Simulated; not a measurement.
**Run report: HfCo$_{3}$B$_{2}$, single-point calculation**

System: HfCo$_{3}$B$_{2}$ (P6/mmm, 6 atoms in the cell).
Method: DFT r2SCAN, scalar-relativistic, plane waves, PAW, no spin polarisation.

The structure derives from an entry of the Crystallography Open Database. It belongs to a series of runs on one base structure; here: the database's cell and atoms.

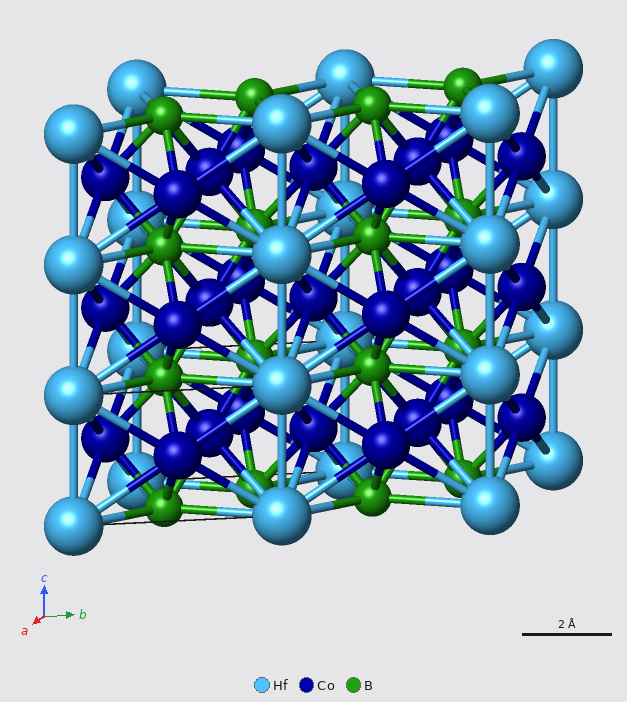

Figure 1. The structure (ball-and-stick view of the cell of the calculation, repeated 1 × 2 × 3, seen slightly off an axis). An atom can appear more than once, as a periodic image.

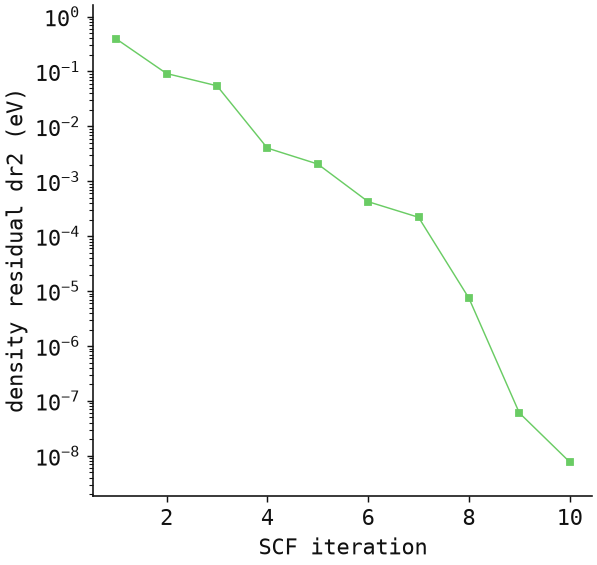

Figure 2. Convergence of the self-consistent field: density residual dr2 against the SCF iteration. The residual falls at every step.

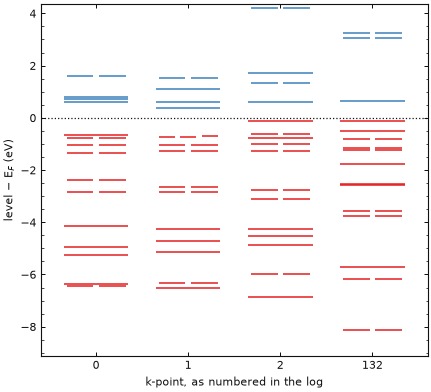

Figure 3. Kohn–Sham levels near the Fermi level (dotted) at the few k-points that the log prints; levels within 0.02 eV of each other stand side by side. The system is metallic on the full mesh.

The input and output of the run follow.

### Input file
```yaml
crystal:
  lattice:
    - [4.8399987207, 0.0, 0.0]
    - [-2.4199993604, 4.1915618464, 0.0]
    - [0.0, 0.0, 3.036]
  atoms:
    - { symbol: Hf, position: [0.0, 0.0, 0.0] }
    - { symbol: Co, position: [0.5, 0.0, 0.5] }
    - { symbol: Co, position: [0.5, 0.5, 0.5] }
    - { symbol: Co, position: [0.0, 0.5, 0.5] }
    - { symbol: B, position: [0.3333333333, 0.6666666667, 0.0] }
    - { symbol: B, position: [0.6666666667, 0.3333333333, 0.0] }
basis:
  ecutwfc: 500
kpoints:
  mp_grid: { grid: [12, 12, 12] }
hamiltonian:
  xc: r2scan
scf:
  occupations: { method: gaussian, width: 0.1 }
output:
  forces: true
  stress: true
  eigenvalues: true
  populations: true
```

Run as:
```bash
dft run input.yaml --threads 1 --pin off --max-ram 2560MiB --backend cpu --events-out ev --progress --plain --runs-dir out
```

### The program's output
```
Engine: dft, x86_64-unknown-linux-gnu
Pseudopotentials: kind: paw
Pseudopotential: Hf, paw, valence charge 26, recommended cutoff 500 eV (meta_gga), Hf.paw
Pseudopotential: Co, paw, valence charge 17, recommended cutoff 500 eV (meta_gga), Co.paw
Pseudopotential: B, paw, valence charge 3, recommended cutoff 500 eV (meta_gga), B.paw
Functional definition: r2SCAN
  parameter k0 = 0.174
  parameter k1 = 0.065
  parameter a1 = 4.9479
  exchange = r2scan_x(k0 = k0, k1 = k1, a1 = a1)
  correlation = r2scan_c
Crystal: 6 atoms, lattice volume = 61.592 Å³
Basis set: ecut = 500 eV, 1553 PW (Γ), exchange–correlation on 144×144×96 points (64 copies of the dense FFT grid, shifted against one another)
Bands: 50, of which v1, the nominal top of the filled ones, is band 42 counted from 1 (41 counted from 0)
Symmetry: 24 space group operations
Space group: P6/mmm (ITA 191), of the structure as read, at distance tolerance 3.9e-5 Å
k-points: 133 of 1728
Non-local potential: Hf, projectors of the file, l = 0: 3, l = 1: 2, l = 2: 2, l = 3: 3
Non-local potential: Co, projectors of the file, l = 0: 3, l = 1: 2, l = 2: 3, l = 3: 1
Non-local potential: B, projectors of the file, l = 0: 2, l = 1: 2, l = 2: 1
PAW form: soft (Blöchl's): semilocal exchange-correlation on the pseudo side does not see the compensation charge
PAW frozen core: Hf, regenerated for the run's functional (the file was generated under x = pbe(κ = 0.804, μ = 0.2195149727645171), c = pbe(β = 0.06672455060314922))
PAW frozen core: Co, regenerated for the run's functional (the file was generated under x = pbe(κ = 0.804, μ = 0.2195149727645171), c = pbe(β = 0.06672455060314922))
PAW frozen core: B, regenerated for the run's functional (the file was generated under x = pbe(κ = 0.804, μ = 0.2195149727645171), c = pbe(β = 0.06672455060314922))
PAW one-centre angular grid: Hf, 974 points (default); XC on 160 Gauss nodes
PAW one-centre angular grid: Co, 590 points (default); XC on 160 Gauss nodes
PAW one-centre angular grid: B, 302 points (default); XC on 160 Gauss nodes
Initial density: superposition of atomic densities (neutral atoms: chi_scale 0, normalization atom), corrected by the library's trained network
Initial wavefunctions: pseudopotential atomic-orbital guess
Functional: x = r2scan, c = r2scan; τ floored in thin density (d = 2e-4 eV/Å³)
SCF iter   1: F=—  HF=-31443.615971 eV  |F-HF|=—  |Δ(HF+E_count)|=         —  Δρ=2.79e-2  dr2=3.92e-1  dr2_τ=2.96e-1  ethr=1.77e-3  ⟨swp⟩=5.8  Hψ=23156  notcnv=0  defer=34
preconditioner: auto → Kerker (q_TF=auto, 2.867 Å⁻¹)  [metal: Δε(μ)=0.026 eV  Ē_g=11.828 eV  σ=0.100 eV  W_gap=0.14  n_scr=26 (ndim 8)  ℏωp=35.7 eV  f_vac=0.000  D(μ)=1.92/eV (n_scr^D=8)]
SCF iter   2: F=—  HF=-31443.757846 eV  |F-HF|=—  |Δ(HF+E_count)|=   1.42e-1  Δρ=1.72e-2  dr2=9.16e-2  dr2_τ=4.41e-3  ethr=4.73e-4  ⟨swp⟩=2.2  Hψ=11967  notcnv=0  defer=369
SCF iter   3: F=—  HF=-31443.746280 eV  |F-HF|=—  |Δ(HF+E_count)|=   1.16e-2  Δρ=9.19e-3  dr2=5.48e-2  dr2_τ=4.04e-4  ethr=1.10e-4  ⟨swp⟩=2.0  Hψ=9443  notcnv=0  defer=369
SCF iter   4: F=—  HF=-31443.742844 eV  |F-HF|=—  |Δ(HF+E_count)|=   3.44e-3  Δρ=2.49e-3  dr2=4.02e-3  dr2_τ=4.10e-4  ethr=6.60e-5  ⟨swp⟩=1.8  Hψ=6709  notcnv=0  defer=369
SCF iter   5: F=—  HF=-31443.743168 eV  |F-HF|=—  |Δ(HF+E_count)|=   3.24e-4  Δρ=2.47e-3  dr2=2.06e-3  dr2_τ=9.46e-5  ethr=4.84e-6  ⟨swp⟩=2.0  Hψ=10142  notcnv=0  defer=369
SCF iter   6: F=—  HF=-31443.743529 eV  |F-HF|=—  |Δ(HF+E_count)|=   3.61e-4  Δρ=7.11e-4  dr2=4.25e-4  dr2_τ=2.52e-5  ethr=2.48e-6  ⟨swp⟩=2.0  Hψ=9315  notcnv=0  defer=369
SCF iter   7: F=—  HF=-31443.743557 eV  |F-HF|=—  |Δ(HF+E_count)|=   2.81e-5  Δρ=5.98e-4  dr2=2.21e-4  dr2_τ=2.51e-6  ethr=5.12e-7  ⟨swp⟩=2.5  Hψ=10932  notcnv=0  defer=369
SCF iter   8: F=—  HF=-31443.743547 eV  |F-HF|=—  |Δ(HF+E_count)|=   9.45e-6  Δρ=1.06e-4  dr2=7.43e-6  dr2_τ=2.60e-7  ethr=2.66e-7  ⟨swp⟩=1.8  Hψ=6639  notcnv=0  defer=369
SCF iter   9: F=—  HF=-31443.743571 eV  |F-HF|=—  |Δ(HF+E_count)|=   2.35e-5  Δρ=1.08e-5  dr2=6.06e-8  dr2_τ=6.90e-9  ethr=1.20e-10  ⟨swp⟩=9.2  Hψ=34814  notcnv=0
SCF iter  10: F=-31443.743571 eV  HF=-31443.743571 eV  |F-HF|=4.58e-9  |Δ(HF+E_count)|=   3.24e-9  Δρ=3.66e-6  dr2=7.74e-9  dr2_τ=2.95e-10  ethr=7.30e-11  ⟨swp⟩=3.0  Hψ=25345  notcnv=0
SCF 1 converged in 10 iterations: F = -31443.743571 eV  dr2 = 7.74e-9
  greatest PAW one-centre occupation: 1.002 electrons in one spin orbital (limit 2), on the Co atom at site 3 (counted from 0), in its partial waves of l = 0
SCF converged after 10 iterations
Free energy (F): -31443.743571 eV
Harris-Foulkes:  -31443.743571 eV  (|F-HF|=4.58e-9)
Internal energy: -31443.733353 eV  (E = F + TS)
E sigma→0 (E₀):  -31443.738462 eV
Entropy (-TS):   -0.010218 eV (-1.703 meV/atom)
Fermi energy:    19.561735 eV
--- Per-component energies (eV) ---
  E_band       = -673.705101
  E_kinetic    = 1892.250483
  E_local      = -13895.246123  (includes V_loc(G=0)·N_el)
  E_nonlocal   = 135.832687
  E_hartree    = 6153.210246
  E_xc         = -823.782706
  E_vxc        = -1073.506330  (∫ρ·V_xc dr)
  E_paw        = -11680.261207  (= ΣΔE_a)
  E_vpaw       = -102.811069  (= ΣTr[D̂ρ^β])
  E_aug_tail   = 0.000111  (compensation charges beyond the density's cutoff)
  E_vtau       = 63.363082  (kinetic-family band-sum trace: ∫τ·v_τ [+ j·A + Jᵃ·Aᵃ] dr)
  E_ewald      = -13225.135863
  E_core_change = -0.600981  (= ΣΔE_core)
  E_smearing   = -0.010218  (= −TS)
  E_closure    = -0.000000  (closes the sum)
  Σ components = -31443.743571   (vs F -31443.743571, Δ=0.00e0)
--- Forces (eV/Å), atoms counted from 1 ---
  atom   1  Hf     0.00000000     0.00000000     0.00000000
  atom   2  Co     0.00000000     0.00000000     0.00000000
  atom   3  Co     0.00000000     0.00000000     0.00000000
  atom   4  Co    -0.00000000    -0.00000000     0.00000000
  atom   5  B     -0.00000000     0.00000000     0.00000000
  atom   6  B      0.00000000     0.00000000     0.00000000
  max |Σ_I F_I| component: 1.85e-17 eV/Å
--- Stress (GPa, compression-positive) ---
       -7.017569       0.000000       0.000000
        0.000000      -7.017569       0.000000
        0.000000       0.000000      -4.324396
  P = ⅓ Tr σ = -6.1198 GPa (-61.198 kbar)
--- Band table (eV; the first three rows and the last of 133) ---
  k-point 0: bands = ["-78.9684", "-78.9283", "-78.9283", "-44.3879", "-41.1210", "-40.8673", "-40.8673", "-40.7930", "-40.7518", "-40.7518", "-40.6424", "-40.6424", "-40.5590", "-12.3820", "-12.3820", "-12.0951", "7.1693", "7.1693", "7.2044", "7.2098", "7.2163", "7.2226", "7.2226", "7.2750", "13.1158", "13.1158", "13.2061", "14.3012", "14.6130", "15.3992", "16.7039", "16.7039", "17.1631", "17.1631", "18.2072", "18.2072", "18.5120", "18.5120", "18.7788", "18.7788", "18.8883", "20.1801", "20.2678", "20.3512", "21.1719", "21.1719", "24.4114", "24.4114", "26.3030", "26.3030"]
  k-point 1: bands = ["-78.9683", "-78.9282", "-78.9282", "-44.3855", "-41.1208", "-40.8672", "-40.8672", "-40.7946", "-40.7533", "-40.7533", "-40.6423", "-40.6423", "-40.5589", "-12.3773", "-12.3773", "-12.1399", "7.1722", "7.1722", "7.2044", "7.2045", "7.2162", "7.2212", "7.2212", "7.3933", "13.0296", "13.2334", "13.2334", "14.4259", "14.8357", "15.2940", "16.7255", "16.7255", "16.9138", "16.9138", "18.2871", "18.2871", "18.5270", "18.5270", "18.8455", "18.8455", "18.8638", "19.9330", "20.1807", "20.6791", "21.1017", "21.1017", "24.1117", "24.1117", "26.2676", "26.2676"]
  k-point 2: bands = ["-78.9681", "-78.9280", "-78.9280", "-44.3789", "-41.1204", "-40.8667", "-40.8667", "-40.7989", "-40.7574", "-40.7574", "-40.6419", "-40.6419", "-40.5587", "-12.3644", "-12.3644", "-12.2609", "7.1801", "7.1801", "7.1918", "7.2044", "7.2161", "7.2174", "7.2174", "7.7408", "12.6867", "13.5788", "13.5788", "14.6725", "15.0367", "15.3114", "16.4532", "16.4532", "16.7813", "16.7813", "18.2962", "18.2962", "18.5688", "18.5688", "18.7976", "18.9389", "18.9389", "19.4411", "20.1823", "20.8813", "20.8813", "21.2929", "23.7810", "23.7810", "26.1672", "26.1672"]
  k-point 132: bands = ["-78.9471", "-78.9471", "-78.9271", "-44.3514", "-40.9797", "-40.9797", "-40.8303", "-40.7959", "-40.7959", "-40.7740", "-40.6759", "-40.6120", "-40.6120", "-12.7274", "-12.3127", "-12.3127", "7.1511", "7.2053", "7.2053", "7.2121", "7.2121", "7.2140", "7.2143", "11.4309", "11.4309", "13.3951", "13.3951", "13.8613", "15.8139", "15.8139", "15.9752", "15.9752", "16.9994", "17.0379", "17.7901", "18.3433", "18.3433", "18.3939", "18.3939", "18.7537", "18.7537", "19.0634", "19.4237", "20.2125", "22.6129", "22.6129", "22.8273", "22.8273", "25.5271", "25.8733"]
--- Löwdin populations: 6 sites ---
  site symbol       q [e]
     0     Hf     25.5578
     1     Co     16.4394
     2     Co     16.4394
     3     Co     16.4394
     4      B      3.8238
     5      B      3.8238
  spilling = 0.005741 (of n_electrons = 83.000000)
```

### File populations.tsv
```
# site	symbol	l	j	q
# orbitals = lowdin
# n_electrons = 83.000000
# spilling = 0.005741
0	Hf	0_5S	-	1.960050
0	Hf	0_6S	-	0.671615
0	Hf	1_5P	-	5.985179
0	Hf	2_5D	-	2.944443
0	Hf	3_4F	-	13.996554
1	Co	0_3S	-	1.963490
1	Co	0_4S	-	0.561738
1	Co	1_3P	-	5.990882
1	Co	2_3D	-	7.923252
2	Co	0_3S	-	1.963490
2	Co	0_4S	-	0.561738
2	Co	1_3P	-	5.990882
2	Co	2_3D	-	7.923252
3	Co	0_3S	-	1.963490
3	Co	0_4S	-	0.561738
3	Co	1_3P	-	5.990882
3	Co	2_3D	-	7.923252
4	B	0_2S	-	1.115403
4	B	1_2P	-	2.708395
5	B	0_2S	-	1.115403
5	B	1_2P	-	2.708395
```

### Results in brief

| quantity | value |
| --- | --- |
| outcome | converged |
| space group (tolerance 0.01 Å) | P6/mmm (191) |
| electrons treated | 83 |
| free energy | −31443.7436 eV |
| Fermi energy | 19.562 eV |
| gap on the k-point mesh | none (metallic) |
| pressure | −6.12 GPa |
| largest force (length of the vector) | under 0.001 eV/Å |
| hardware | 1 thread of AMD EPYC 7571, 16 GiB of memory available, shared host |
| wall time | 3 min |
| peak memory | 0.78 GiB |

### Remarks

The run has no spin polarisation, so a magnetic state may lie lower. Spin–orbit coupling is left out, which matters for Hf. The cell is under a tension of 6.1 GPa at this level, so it is not at its equilibrium volume.
